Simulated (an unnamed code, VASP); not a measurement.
# SnAu: VASP beside the unnamed code

One calculation is typed for both programs; each brings its own data sets and cutoff. How far apart do they land?

Calculated with the unnamed code; plane waves, with VASP 6.6.1 beside it; relaxation of cell and atoms at PBEsol.

## 1. The starting structure

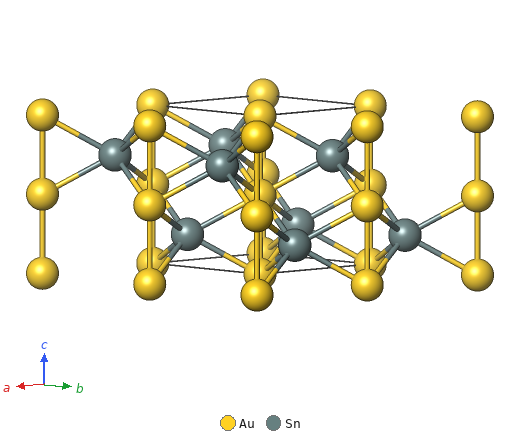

The starting structure, seen from a free direction (gold yellow, tin teal). 2×2×1 cells are drawn. Some periodic images of atoms are drawn too.

Coordinates:

```
Au Sn
1.0
     4.36580    0.00000    0.00000
    -2.18290    3.78090    0.00000
     0.00000    0.00000    5.57769
Au Sn
2 2
Direct
  0.00000 0.00000 0.50000
  0.00000 0.00000 0.00000
  0.66667 0.33333 0.75000
  0.33333 0.66667 0.25000
```

## 2. VASP: relaxation of cell and atoms, PBEsol

The relaxed volume is the usual yardstick between codes: its relative difference is about their pressure difference at one cell divided by the bulk modulus.

Lines of VASP's logs that name or quote its potential files are left out.

INCAR

```
SYSTEM = SnAu
PREC = Accurate
ENCUT = 450
EDIFF = 1E-06
NELM = 100
ISMEAR = 1
SIGMA = 0.15
LREAL = .FALSE.
ALGO = Normal
GGA = PS
NBANDS = 31
LORBIT = 11
LWAVE = .FALSE.
LCHARG = .FALSE.
KPAR = 4
IBRION = 2
NSW = 50
ISIF = 3
EDIFFG = -0.004
```

POSCAR

```
SnAu
1.0
    4.3658047640      0.0000000000      0.0000000000
   -2.1829023820      3.7808978336      0.0000000000
    0.0000000000      0.0000000000      5.5776867249
Au Sn
2 2
Direct
    0.0000000000      0.0000000000      0.5000000000
    0.0000000000      0.0000000000      0.0000000000
    0.6666666667      0.3333333333      0.7500000000
    0.3333333333      0.6666666667      0.2500000000
```

KPOINTS

```
Automatic mesh
0
Gamma
10 10 6
0 0 0
```

Potentials, in the order of the species: Au and Sn_d (PBE family, release 64).

On the command line:

```
> mpirun -np 4 vasp_std
```

Numbers of over 12 decimals in the logs are rounded to 6 here.

Log:

```text
[banner, memory and clock lines left out]
running    4 mpi-ranks, on    1 nodes
 distrk:  each k-point on    1 cores,    4 groups
 distr:  one band on    1 cores,    1 groups

 POSCAR found type information on POSCAR AuSn
 POSCAR found :  2 types and       4 ions
|                                                                             |
|               ----> ADVICE to this user running VASP <----                  |
|                                                                             |
|     You enforced a specific xc type in the INCAR file but a different       |
|     [... a line on the potential file left out ...]
|     I HOPE YOU KNOW WHAT YOU ARE DOING!                                     |
|                                                                             |

 LDA part: xc-table for (Slater+PW92), standard interpolation
 POSCAR, INCAR and KPOINTS ok, starting setup
 FFT: planning ... GRIDC
 FFT: planning ... GRID_SOFT
 FFT: planning ... GRID
 WAVECAR not read
 entering main loop
       N       E                     dE             d eps       ncg     rms          rms(c)
DAV:   1     0.475074577700E+03    0.47507E+03   -0.22394E+04  3678   0.209E+03
DAV:   2     0.388173755703E+02   -0.43626E+03   -0.41845E+03  3571   0.577E+02
DAV:   3    -0.163518674395E+02   -0.55169E+02   -0.53734E+02  4007   0.166E+02
DAV:   4    -0.183842029632E+02   -0.20323E+01   -0.20208E+01  3938   0.346E+01
DAV:   5    -0.184463167502E+02   -0.62114E-01   -0.62104E-01  4575   0.631E+00    0.105E+01
DAV:   6    -0.172290380488E+02    0.12173E+01   -0.54975E+00  3780   0.152E+01    0.735E+00
DAV:   7    -0.171743223655E+02    0.54716E-01   -0.26212E-01  3873   0.419E+00    0.400E+00
DAV:   8    -0.171500450146E+02    0.24277E-01   -0.63120E-02  4196   0.232E+00    0.354E-01
DAV:   9    -0.171480298764E+02    0.20151E-02   -0.84586E-03  4236   0.945E-01    0.155E-01
DAV:  10    -0.171479144006E+02    0.11548E-03   -0.15822E-03  4253   0.395E-01    0.411E-02
DAV:  11    -0.171479157007E+02   -0.13001E-05   -0.42285E-05  3940   0.573E-02    0.160E-02
DAV:  12    -0.171479159766E+02   -0.27590E-06   -0.57668E-06  3968   0.252E-02
   1 F= -.17147916E+02 E0= -.17147298E+02  d E =-.171479E+02
[...]
2 F= -.17151509E+02 E0= -.17150866E+02  d E =-.359320E-02
[...]
3 F= -.17157959E+02 E0= -.17157209E+02  d E =-.100428E-01
[...]
4 F= -.17157949E+02 E0= -.17157199E+02  d E =-.100329E-01
[...]
5 F= -.17157952E+02 E0= -.17157201E+02  d E =-.282447E-05
[...]
6 F= -.17157960E+02 E0= -.17157210E+02  d E =-.114207E-04
[...]
7 F= -.17157961E+02 E0= -.17157210E+02  d E =-.116498E-04
 curvature:  -0.29 expect dE=-0.389E-05 dE for cont linesearch -0.123E-05
 ZBRENT: interpolating
 opt :   0.4987  next Energy=   -17.157961 (dE=-0.117E-04)
 bond charge predicted
       N       E                     dE             d eps       ncg     rms          rms(c)
DAV:   1    -0.171579656102E+02   -0.42621E-05   -0.10095E-04  3992   0.109E-01    0.138E-02
DAV:   2    -0.171579607999E+02    0.48103E-05   -0.11871E-05  3878   0.351E-02    0.560E-03
DAV:   3    -0.171579604021E+02    0.39786E-06   -0.77868E-07  1750   0.102E-02
   8 F= -.17157960E+02 E0= -.17157210E+02  d E =-.115075E-04
 curvature:  -0.08 expect dE=-0.447E-06 dE for cont linesearch -0.134E-06
 trial: gam= 0.00000 g(F)=  0.487E-48 g(S)=  0.594E-05 ort =-0.101E-04 (trialstep = 0.832E+00)
 search vector abs. value=  0.594E-05
 reached required accuracy - stopping structural energy minimisation
```

Hardware: 4 MPI ranks of Intel Xeon 6975P-C (Granite Rapids), shared host.

Parts of OUTCAR (step 2):

```text
ion  position               nearest neighbor table
   1  0.000  0.000  0.500-   2 2.79   2 2.79   4 2.88   3 2.88   3 2.88   4 2.88   3 2.88   4 2.88

  LATTYP: Found a hexagonal cell.
 ALAT       =     4.3658047640
 C/A-ratio  =     1.2775850104

 Subroutine GETGRP returns: Found 24 space group operations
 (whereof 12 operations were pure point group operations)

The static configuration has the point symmetry D_3d.
 The point group associated with its full space group is D_6h.

 Found     56 irreducible k-points:

   k-points           NKPTS =     56   k-points in BZ     NKDIM =     56   number of bands    NBANDS=     31

   dimension x,y,z NGX =    30 NGY =   30 NGZ =   40
   dimension x,y,z NGXF=    60 NGYF=   60 NGZF=   80

   ENCUT  =  450.0 eV  33.07 Ry    5.75 a.u.   7.55  7.55  9.65*2*pi/ulx,y,z

   NELECT =      50.0000    total number of electrons

 k-points in reciprocal lattice and weights: Automatic mesh
   0.00000000  0.00000000  0.00000000       0.002
   0.10000000  0.00000000  0.00000000       0.010
   0.20000000  0.00000000  0.00000000       0.010
   0.30000000  0.00000000  0.00000000       0.010
   0.40000000 -0.00000000  0.00000000       0.010
   0.50000000  0.00000000  0.00000000       0.005
   0.10000000  0.10000000  0.00000000       0.010
   0.20000000  0.10000000  0.00000000       0.020
   0.30000000  0.10000000  0.00000000       0.020
[...]
0.40000000  0.20000000  0.50000000       0.010
   0.30000000  0.30000000  0.50000000       0.010

 average (electrostatic) potential at core
       1 -65.8296       2 -65.8296       3 -98.5437       4 -98.5437

 E-fermi :   8.3351

 k-point     1 :       0.0000    0.0000    0.0000
  band No.  band energies     occupation
    ...
     19       3.6409      2.00000
     20       3.6409      2.00000
     21       4.5975      2.00000
     22       4.5975      2.00000
     23       7.4768      2.00000
     24       9.2311     -0.00000
     25       9.2311     -0.00000
     26      11.2035     -0.00000
     27      11.2938     -0.00000
     28      11.6639      0.00000
    ...

 k-point     2 :       0.1000    0.0000    0.0000
  band No.  band energies     occupation
    ...
     20       3.6605      2.00000
     21       4.5898      2.00000
     22       4.5981      2.00000
     23       7.4492      2.00000
     24       8.0541      2.02355
     25       8.8452     -0.00002
     26      10.4487     -0.00000
     27      11.9309      0.00000
     28      12.1299      0.00000
     29      12.4126      0.00000
    ...

 k-point     3 :       0.2000    0.0000    0.0000
  band No.  band energies     occupation
    ...
     21       4.5711      2.00000
     22       4.6001      2.00000
     23       6.3857      2.00000
     24       7.3587      2.00000
     25       8.0697      2.03126
     26       9.6241     -0.00000
     27      11.7049      0.00000
     28      12.3952      0.00000
     29      12.7406      0.00000
     30      13.2343      0.00000
    ...

  Total       -0.0156771     -0.0156771     -0.0008813      0.0000000      0.0000000      0.0000000
  in kB       -0.2783652     -0.2783652     -0.0156483      0.0000000      0.0000000      0.0000000
  external PRESSURE =      -0.1907929 kB  Pullay stress =       0.0000000 kB

  energy-cutoff  :      450.00
  volume of cell :       90.23
      direct lattice vectors                 reciprocal lattice vectors
     4.337338512 -0.000000000 -0.000000000     0.230556134  0.133111646  0.000000000
    -2.168669256  3.756245336  0.000000000     0.000000000  0.266223292  0.000000000
    -0.000000000 -0.000000000  5.538403132     0.000000000  0.000000000  0.180557460

 POSITION                                       TOTAL-FORCE (eV/Angst)
 -----------------------------------------------------------------------------------
      4.33734     -0.00000      2.76920         0.000000      0.000000     -0.000000
      4.33734     -0.00000     -0.00000         0.000000     -0.000000     -0.000000
      2.16867      1.25208      4.15380        -0.000000     -0.000000     -0.000000
     -0.00000      2.50416      1.38460        -0.000000      0.000000      0.000000
 -----------------------------------------------------------------------------------
    total drift:                               -0.000000      0.000000     -0.000000

  FREE ENERGIE OF THE ION-ELECTRON SYSTEM (eV)
  ---------------------------------------------------
  free  energy   TOTEN  =       -17.1579604021 eV

  energy  without entropy=      -17.1557085180  energy(sigma->0) =      -17.15720977

 reached required accuracy - stopping structural energy minimisation

 total charge
# of ion       s       p       d       tot
------------------------------------------
    1        0.644   0.418   8.684   9.746
    2        0.644   0.418   8.684   9.746
    3        1.205   0.984  10.009  12.198
    4        1.205   0.984  10.009  12.198
--------------------------------------------------
tot          3.699   2.803  37.386  43.889

[... 3 further parts left out ...]
```

CONTCAR:

```
SnAu
   1.00000000000000
     4.3373385123166921   -0.0000000000000000   -0.0000000000000000
    -2.1686692561583460    3.7562453364914816    0.0000000000000000
    -0.0000000000000000   -0.0000000000000000    5.5384031319402727
  Au              Sn
     2     2
Direct
     1.0000000000000000    0.0000000000000000    0.5000000000000000
     1.0000000000000000    0.0000000000000000    0.0000000000000000
     0.6666666667000030    0.3333333332999970    0.7500000000000000
     0.3333333332999970    0.6666666667000030    0.2500000000000000
```

## 3. The unnamed code: relaxation of cell and atoms, PBEsol

The unnamed code runs on its default PAW (the set named soft_2) files.

The same cell, functional, mesh and smearing now go to the unnamed code, which takes its cutoff from its data sets.

input.yaml

```yaml
crystal:
  lattice:
    - [4.365804764, 0.0, 0.0]
    - [-2.182902382, 3.7808978336, 0.0]
    - [0.0, 0.0, 5.5776867249]
  atoms:
    - { symbol: Au, position: [0.0, 0.0, 0.5] }
    - { symbol: Au, position: [0.0, 0.0, 0.0] }
    - { symbol: Sn, position: [0.6666666667, 0.3333333333, 0.75] }
    - { symbol: Sn, position: [0.3333333333, 0.6666666667, 0.25] }
hamiltonian:
  xc: pbesol
  pseudopotentials: { kind: paw }
kpoints:
  mp_grid: { grid: [10, 10, 6] }
scf:
  occupations: { method: methfessel_paxton, width: 0.15 }
relax:
  f_tol: 0.01
  max_steps: 60
  cell: { stress_tol: 0.05 }
output:
  forces: true
  stress: true
  write_density: true
  write_potential: true
  elf: true
  volumetric_format: npy
```

On the command line:

```
> dft run input.yaml --threads 4 --pin off --max-ram 9216MiB --backend cpu --events-out ev --progress --plain --runs-dir out
```

Log:

```text
Engine: dft, aarch64-unknown-linux-gnu
Pseudopotentials: kind: paw
Pseudopotential: Au, paw, valence charge 19, recommended cutoff 420 eV (normal), Au.paw
Pseudopotential: Sn, paw, valence charge 14, recommended cutoff 420 eV (normal), Sn.paw
Functional definition: PBEsol
  exchange = pbesol_x
  correlation = pbesol_c
Crystal: 4 atoms, lattice volume = 92.069 Å³
Basis set: ecut = 420 eV, 1813 PW (Γ), exchange–correlation on 60×60×80 points (8 copies of the dense FFT grid, shifted against one another)
Bands: 40, of which v1, the nominal top of the filled ones, is band 33 counted from 1 (32 counted from 0)
Symmetry: 24 space group operations
Space group: P63/mmc (ITA 194), of the structure as read, at distance tolerance 4.5e-5 Å
k-points: 56 of 600
Non-local potential: Au, projectors of the file, l = 0: 3, l = 1: 2, l = 2: 2, l = 3: 1
Non-local potential: Sn, projectors of the file, l = 0: 2, l = 1: 2, l = 2: 2, l = 3: 2
PAW form: soft (Blöchl's): semilocal exchange-correlation on the pseudo side does not see the compensation charge
PAW frozen core: Au, regenerated for the run's functional, and the local potential with it (the file was generated under x = pbe(κ = 0.804, μ = 0.219515), c = pbe(β = 0.066725))
PAW frozen core: Sn, regenerated for the run's functional, and the local potential with it (the file was generated under x = pbe(κ = 0.804, μ = 0.219515), c = pbe(β = 0.066725))
PAW one-centre angular grid: Au, 590 points (default); XC on 64 Gauss nodes
PAW one-centre angular grid: Sn, 590 points (default); XC on 64 Gauss nodes
Initial density: superposition of atomic densities (neutral atoms: chi_scale 0, normalization atom), corrected by the library's trained network
Initial wavefunctions: pseudopotential atomic-orbital guess
Functional: x = pbesol(κ = 0.804, μ = 0.123457), c = pbesol(β = 0.046)
SCF iter   1: F=—  HF=-37914.540636 eV  |F-HF|=—  |Δ(HF+E_count)|=         —  Δρ=4.08e-3  dr2=1.38e-2  ethr=1.77e-3  ⟨swp⟩=6.8  Hψ=8963  notcnv=0  defer=4
preconditioner: auto → LDOS  [metal: Δε(μ)=0.047 eV  Ē_g=15.473 eV  σ=0.150 eV  W_gap=0.26  n_scr=22 (ndim 8)  ℏωp=27.4 eV  f_vac=0.027  D(μ)=1.52/eV (n_scr^D=8)  β→1.0]
SCF iter   2: F=—  HF=-37914.540548 eV  |F-HF|=—  |Δ(HF+E_count)|=   8.78e-5  S|Δr|=    0.00e0  Δρ=3.33e-3  dr2=9.71e-3  ethr=2.10e-5  ⟨swp⟩=2.2  Hψ=4359  notcnv=0  defer=4
SCF iter   3: F=—  HF=-37914.536972 eV  |F-HF|=—  |Δ(HF+E_count)|=   3.58e-3  S|Δr|=    0.00e0  Δρ=3.86e-4  dr2=1.41e-4  ethr=1.47e-5  ⟨swp⟩=2.0  Hψ=3524  notcnv=0  defer=4
SCF iter   4: F=—  HF=-37914.536948 eV  |F-HF|=—  |Δ(HF+E_count)|=   2.34e-5  S|Δr|=    0.00e0  Δρ=8.83e-5  dr2=6.85e-6  ethr=2.14e-7  ⟨swp⟩=2.0  Hψ=3858  notcnv=0  defer=4
SCF iter   5: F=—  HF=-37914.536954 eV  |F-HF|=—  |Δ(HF+E_count)|=   5.34e-6  S|Δr|=    0.00e0  Δρ=1.78e-5  dr2=3.04e-7  ethr=1.04e-8  ⟨swp⟩=2.0  Hψ=3528  notcnv=0  defer=4
SCF iter   6: F=-37914.536954 eV  HF=-37914.536954 eV  |F-HF|=1.02e-10  |Δ(HF+E_count)|=   1.00e-7  S|Δr|=    0.00e0  Δρ=3.10e-6  dr2=9.09e-9  ethr=1.52e-10  ⟨swp⟩=8.6  Hψ=13117  notcnv=0
SCF 1 converged in 6 iterations: F = -37914.536954 eV  dr2 = 9.09e-9
  greatest PAW one-centre occupation: 1.001 electrons in one spin orbital (limit 2), on the Au atom at site 0 (counted from 0), in its partial waves of l = 0
relax step   1: F+E_penalty+E_count = -37914.53695385 eV  Δ(F+E_penalty+E_count) = +0.000e0 eV  max|allowed force component| = 1.850e-17 eV/Å  Δτ_max = 0.0000 Å  P = -1.669 GPa  Ω = 92.069 Å³  (6 SCF iters, dr2 threshold 1.00e-7 eV, accepted)
[...]
relax step   2: F+E_penalty+E_count = -37914.53424612 eV  Δ(F+E_penalty+E_count) = +2.708e-3 eV  max|allowed force component| = 5.667e-17 eV/Å  Δτ_max = 0.0000 Å  P = +2.182 GPa  Ω = 88.243 Å³  energy of the carried Pulay correction = +1.191e-3 eV  (6 SCF iters, dr2 threshold 4.00e-7 eV, rejected (line search))
[...]
relax step   3: F+E_penalty+E_count = -37914.54703234 eV  Δ(F+E_penalty+E_count) = -1.008e-2 eV  max|allowed force component| = 4.684e-17 eV/Å  Δτ_max = 0.0000 Å  P = -0.099 GPa  Ω = 90.365 Å³  energy of the carried Pulay correction = +5.236e-4 eV  (8 SCF iters, accepted)
[...]
relax step   4: F+E_penalty+E_count = -37914.54709375 eV  Δ(F+E_penalty+E_count) = -6.142e-5 eV  max|allowed force component| = 6.592e-17 eV/Å  Δτ_max = 0.0000 Å  P = -0.002 GPa  Ω = 90.267 Å³  energy of the carried Pulay correction = +5.541e-4 eV  (4 SCF iters, dr2 threshold 3.00e-8 eV, accepted)
[...]
relax step   5: F+E_penalty+E_count = -37914.54656033 eV  Δ(F+E_penalty+E_count) = +5.334e-4 eV  max|allowed force component| = 6.997e-17 eV/Å  Δτ_max = 0.0000 Å  P = +0.000 GPa  Ω = 90.267 Å³  stress off target by 7.98e-4 GPa  SCF on the basis re-selected at this cell (its energy is not comparable with the rows above)  (5 SCF iters)
basis re-selected at this cell: Δ(F+E_penalty+E_count) = +5.334e-4 eV, ΔP = +0.002 GPa vs the last step (what re-selecting the basis moved, of the pressure what is left beyond the Pulay correction that the steps carried, after the strain that the cell walked since its last selection, with what the two solves' SCF thresholds leave and, on support functions, any second-order correction that the steps lacked; it is no m [...]
SCF converged after 5 iterations
Stability not checked: this state was not tested for a lower state beside it, because cold or Methfessel-Paxton smearing, or corrected tetrahedra, fill the levels in a way that the test cannot read (fill_not_monotonic; see scf.lower_state_search)
Free energy (F): -37914.546560 eV
Harris-Foulkes:  -37914.546560 eV  (|F-HF|=2.18e-11)
Internal energy: -37914.544319 eV  (E = F + TS)
E sigma→0 (E₀):  -37914.546000 eV
Entropy (-TS):   -0.002242 eV (-0.560 meV/atom)
Fermi energy:    14.204960 eV
--- Per-component energies (eV) ---
  E_band       = -757.657025
  E_kinetic    = 1584.377849
  E_local      = -6317.583069  (includes V_loc(G=0)·N_el)
  E_nonlocal   = 90.802522
  E_hartree    = 3033.396460
  E_xc         = -1212.993936
  E_vxc        = -744.954124  (∫ρ·V_xc dr)
  E_paw        = -27261.538618  (= ΣΔE_a)
  E_vpaw       = -1437.095525  (= ΣTr[D̂ρ^β])
  E_aug_tail   = 0.002707  (compensation charges beyond the density's cutoff)
  E_ewald      = -7832.196870
  E_core_change = 1.188638  (= ΣΔE_core)
  E_smearing   = -0.002242  (= −TS)
  E_closure    = -0.000000  (closes the sum)
  Σ components = -37914.546560   (vs F -37914.546560, Δ=0.00e0)
--- Forces (eV/Å), atoms counted from 1 ---
  atom   1  Au    -0.00000000    -0.00000000    -0.00000000
  atom   2  Au     0.00000000     0.00000000     0.00000000
  atom   3  Sn     0.00000000     0.00000000    -0.00000000
  atom   4  Sn    -0.00000000    -0.00000000     0.00000000
  max |Σ_I F_I| component: 1.39e-17 eV/Å
--- Stress (GPa, compression-positive) ---
        0.000424      -0.000000       0.000000
       -0.000000       0.000424      -0.000000
        0.000000      -0.000000      -0.000798
  P = ⅓ Tr σ = 0.0000 GPa (0.000 kbar)
--- Band table (eV; the first three rows and the last of 56) ---
  k-point 0: bands = [... 29 lower, 10.4721, 13.3534, 15.0982, 15.0982, 17.0703, 17.1784, 17.5393, 17.5393, ... 3 higher]
  k-point 1: bands = [... 29 lower, 10.2694, 13.1848, 15.3837, 15.3837, 16.6853, 17.4384, 17.4905, 17.4905, ... 3 higher]
  k-point 2: bands = [... 29 lower, 9.8304, 13.3311, 15.5668, 16.0584, 16.0584, 17.2815, 17.2815, 18.3172, ... 3 higher]
  k-point 55: bands = [... 29 lower, 9.6197, 10.9588, 10.9588, 12.1229, 12.1229, 19.0426, 19.0426, 19.9186, ... 3 higher]
--- Relaxed structure (4 steps of the walk, 3 accepted, 1 SCFs on fresh bases) ---
  F+E_penalty+E_count = -37914.54656033 eV   max|allowed force component| = 6.997e-17 eV/Å   (the final SCF, on the basis selected at the relaxed cell)
  cell:  # Å, volume = 90.2673 Å³
    - [4.336854, 0, 0]
    - [-2.168427, 3.755826, 0]
    - [0, 0.0, 5.541789]
  atoms:
    - { symbol: Au, position: [0, 0, 0.5] }
    - { symbol: Au, position: [0, 0, 0] }
    - { symbol: Sn, position: [0.666667, 0.333333, 0.75] }
    - { symbol: Sn, position: [0.333333, 0.666667, 0.25] }
```

It took 16 s on 4 threads of Arm Neoverse V1, shared host; peak memory 0.53 GiB.

## 4. Differences

Known differences besides the PAW data sets themselves: both relaxations stop at a tolerance, which leaves soft axes loose, and VASP keeps its plane-wave basis; the data sets hold 66 valence electrons in the unnamed code (default PAW (the set named soft_2) files) and 50 in VASP; the cutoff is 420 eV in the unnamed code and 450 eV in VASP; the unnamed code makes its cores anew for this functional, VASP keeps those of its PBE data sets; VASP leaves aspherical gradient terms in its spheres out (LASPH is not set), the unnamed code keeps them; the unnamed code adds a Pulay correction to the stress that steers its cell, VASP none. Total energies have different zeros and are not compared.

Both answers:

| quantity | unnamed code | VASP | difference |
| --- | --- | --- | --- |
| volume (Å³) | 90.27 | 90.23 | +0.04 % |
| edge a after relaxation, in the typed setting (Å) | 4.337 | 4.337 | -0.01 % |
| edge c after relaxation, in the typed setting (Å) | 5.542 | 5.538 | +0.06 % |

The walks stopped with 0.00 GPa left in the unnamed code and -0.02 GPa in VASP; each walk ends within a tolerance, so the volume difference is uncertain by about these residues over the bulk modulus, most in soft cells.

## 5. Results

```yaml
difference_in_edge_c_after_relaxation_in_the_typed_setting_relaxation_of_cell_and_atoms_pbesol: 0.061 %
```

In words: The difference in edge c after relaxation, in the typed setting is 0.061 % (relaxation of cell and atoms, PBEsol), within the 1.2 % picked in this series as the mark of a large difference, as far as the stopping tolerances let one tell. How closely two codes agree says nothing of how well the functional describes the real material.

[Lines on the potential files, build, host, timing and source positions are cut from VASP's logs without a mark.]

[Logs are printed without paths, hosts, clocks, repeated set-up lines and the standing remarks that a program may print on its own settings, such as how far it seeks lower states.]

[Hosts, paths, dates, database ids (printed as entryN), source tags and the programs' standing remarks are cut or masked in the printed files.]
